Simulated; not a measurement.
**Run report: Si, geometry relaxation (part 1 of 3)**

- system: Si (slab, 17 atoms in the cell)
- method: DFT PBE, scalar-relativistic, plane waves, PAW, PAW set soft_1, spin-polarised

The structure derives from an entry of the Crystallography Open Database. The input holds or restrains some coordinates. Forces given for the steps count only the free coordinates. Figures and captions count atoms from 1; the log counts them from 0 in places.

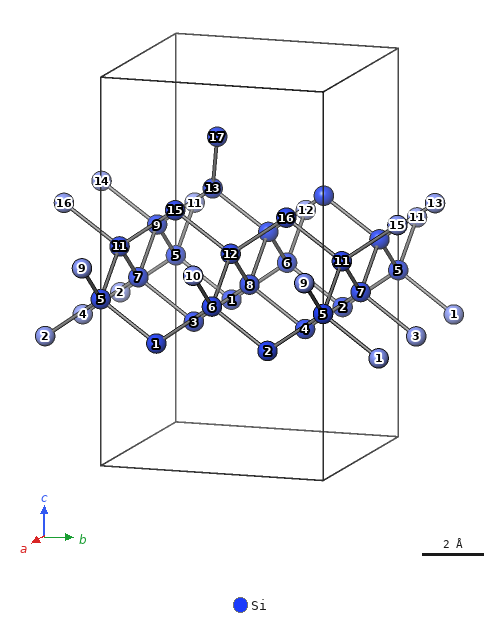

**Figure 1.** The input geometry (ball-and-stick view of the cell of the calculation, with the vacuum cut short, seen slightly off an axis; neighbours outside the cell are drawn fainter; atoms are numbered from 1 in the order of the input). An atom can appear more than once, as a periodic image. Near neighbours in the periodic cell (some may lie outside the picture): Si has 2 Si at 2.35 to 2.37 Å; Si has 4 Si at 2.35 to 2.39 Å; Si has 3 Si at 2.23 to 2.35 Å; Si has 1 Si at 2.23 Å.

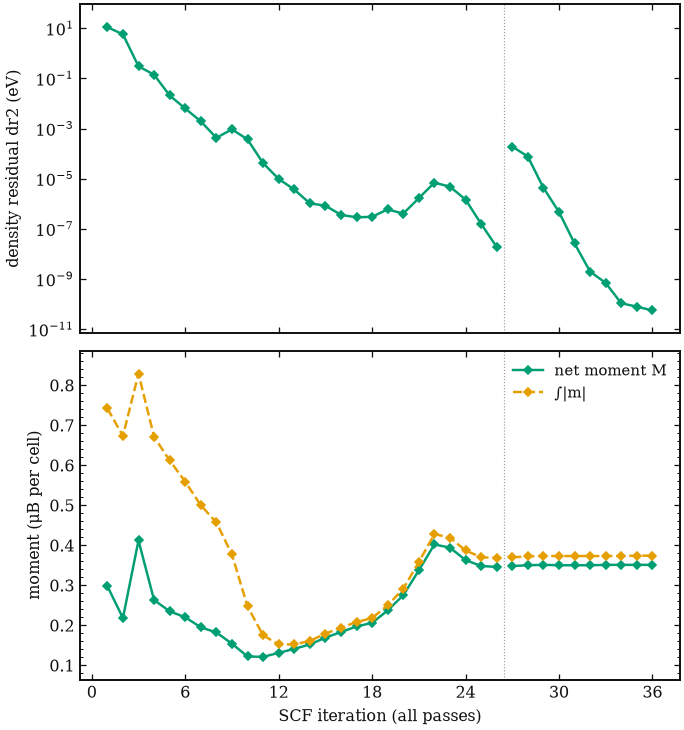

**Figure 2.** Convergence of the self-consistent field: density residual dr2 and magnetic moment against the SCF iteration. The dotted lines part the SCF passes of the relaxation: geometry steps, rejected trials and re-solves on a re-selected basis. The passes take 26 and 10 iterations. The net moment goes from 0.3 to 0.4 μB per cell.

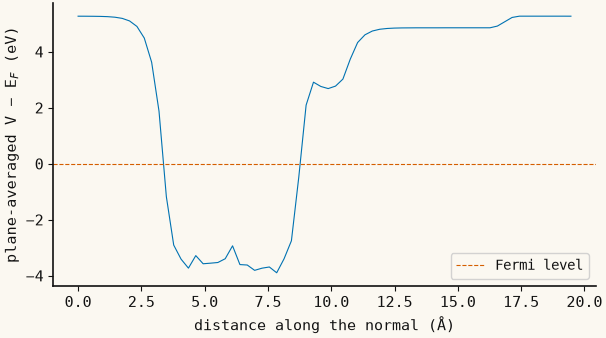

**Figure 3.** Plane average of the electrostatic potential energy of an electron across the cell, from the Fermi level. The vacuum level lies 4.85 eV above the Fermi level on the upper side and 5.27 eV on the lower.

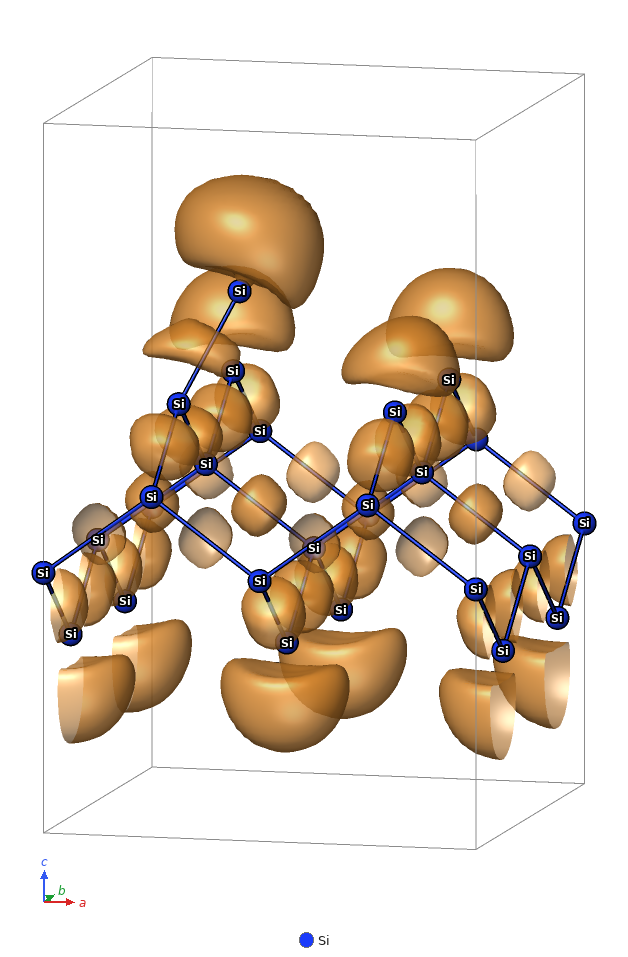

**Figure 4.** Isosurface of the electron localisation function at 0.85 (orange), seen slightly off an axis. Only the valence region is drawn (cores and ρ < 0.01 e/Å³ removed). Sticks mark near contacts. Along the contacts the grid gives the following. Si–Si (2.23 Å): the ELF peaks at about 0.90 between the atoms, which marks localised, shared-pair bonding. Si–Si (2.35 Å): the ELF peaks at about 0.95 between the atoms, as expected for localised, shared-pair bonding. The fields are those of the smooth PAW valence density.

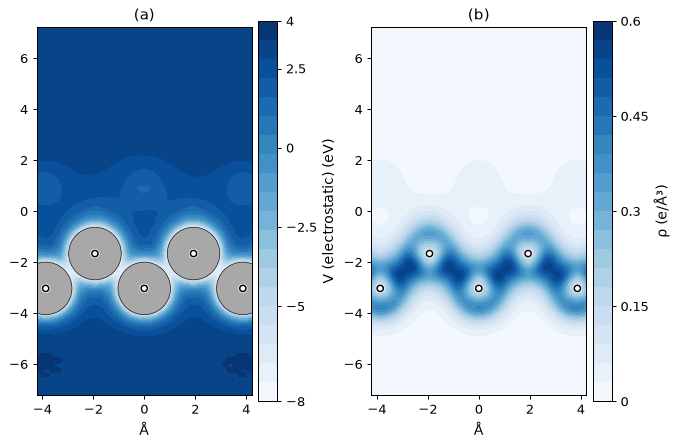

**Figure 5.** (a) electrostatic potential (local pseudopotential plus Hartree) felt by an electron; (b) valence electron density on the (100) plane of the calculation cell, a cut from vacuum to vacuum. Circles mark the nuclei in the plane (Si). Grey discs, where drawn, cover atomic cores. The section cuts through Si sites. Si–Si (2.37 Å): the density is about 0.55 e/Å³ at the midpoint, a local maximum along the line. The density dies away to nearly zero in the vacuum.

The input and output of the run follow.

## Input
```yaml
crystal:
  lattice:
    - [7.7350714452, 0.0, 0.0]
    - [0.0, 7.7350714452, 0.0]
    - [0.0, 0.0, 19.6115149267]
  atoms:
    - { symbol: Si, position: [0.0, 0.25, 0.2039618059] }
    - { symbol: Si, position: [0.0, 0.75, 0.2039618059] }
    - { symbol: Si, position: [0.5, 0.25, 0.2039618059] }
    - { symbol: Si, position: [0.5, 0.75, 0.2039618059] }
    - { symbol: Si, position: [0.0, 0.0, 0.2736851482] }
    - { symbol: Si, position: [0.0, 0.5, 0.2736851482] }
    - { symbol: Si, position: [0.5, 0.0, 0.2736851482] }
    - { symbol: Si, position: [0.5, 0.5, 0.2736851482] }
    - { symbol: Si, position: [0.25, 0.0, 0.3452315363] }
    - { symbol: Si, position: [0.25, 0.5, 0.3452315363] }
    - { symbol: Si, position: [0.75, 0.0, 0.3452315363] }
    - { symbol: Si, position: [0.75, 0.5, 0.3452315363] }
    - { symbol: Si, position: [0.25, 0.25, 0.4136098082] }
    - { symbol: Si, position: [0.25, 0.75, 0.4136098082] }
    - { symbol: Si, position: [0.75, 0.25, 0.4136098082] }
    - { symbol: Si, position: [0.75, 0.75, 0.4136098082] }
    - { symbol: Si, position: [0.375, 0.3125, 0.5130719629], spin: 2.0 }
basis:
  ecutwfc: 420
kpoints:
  mp_grid: { grid: [4, 4, 1] }
hamiltonian:
  xc: pbe
  pseudopotentials: { kind: paw, paw: { folder: soft_1 } }
scf:
  occupations: { method: gaussian, width: 0.05 }
output:
  forces: true
  eigenvalues: true
  populations: true
  write_density: true
  write_potential: true
  elf: true
  volumetric_format: npy
magnetization:
  spin_polarized: true
relax:
  adjacent_minimum: "off"
  f_tol: 0.025
  max_steps: 16
  constraints:
    - { sites: [0, 1, 2, 3, 4, 5, 6, 7, 8, 9, 10, 11, 12, 13, 14, 15] }
    - { sites: [16], fix: xy }
efield:
  axis: 3
  dipole_correction: true
  ramp_width: 0.04
```

Run as:
```bash
dft run input.yaml --threads 4 --pin off --max-ram 12288MiB --backend cpu --events-out ev --progress --plain --runs-dir out
```

## What the program printed
```
Engine: dft, aarch64-unknown-linux-gnu
Pseudopotentials: kind: paw
Pseudopotential: Si, paw, valence charge 4, recommended cutoff 420 eV (normal), [file]
Functional definition: PBE
  parameter kappa = 0.804
  parameter beta = 0.06672455060314922
  exchange = pbe_x(kappa = kappa, mu = beta*pi^2/3)
  correlation = pbe_c(beta = beta)
Crystal: 17 atoms, lattice volume = 1173.383 Å³
Basis set: ecut = 420 eV, 22909 PW (Γ), exchange–correlation on 108×108×270 points (8 copies of the dense FFT grid, shifted against one another)
Bands: 52, of which v1, the nominal top of the filled ones, is band 34 counted from 1 (33 counted from 0)
Symmetry: 1 space group operations
k-points: 10 of 16 (time reversal used)
Non-local potential: Si, projectors of the file, l = 0: 2, l = 1: 2, l = 2: 1
PAW form: soft (Blöchl's): semilocal exchange-correlation on the pseudo side does not see the compensation charge
PAW one-centre angular grid: Si, 110 points (default); XC on 64 Gauss nodes
Initial density: superposition of atomic densities (neutral atoms: chi_scale 0, normalization atom)
Starting moments: Σ|m| = 2 μB on 1 of 17 sites
Initial wavefunctions: pseudopotential atomic-orbital guess
Functional: x = pbe(κ = 0.804, μ = 0.2195149727645171), c = pbe(β = 0.06672455060314922)
```

Time and hardware: a run of the PBE relaxation behind this (17 atoms in its input) took 4 min (wall time) on 4 threads of Arm Neoverse V1, with a peak memory of 2.2 GiB. The host was shared, and the program was a development build.
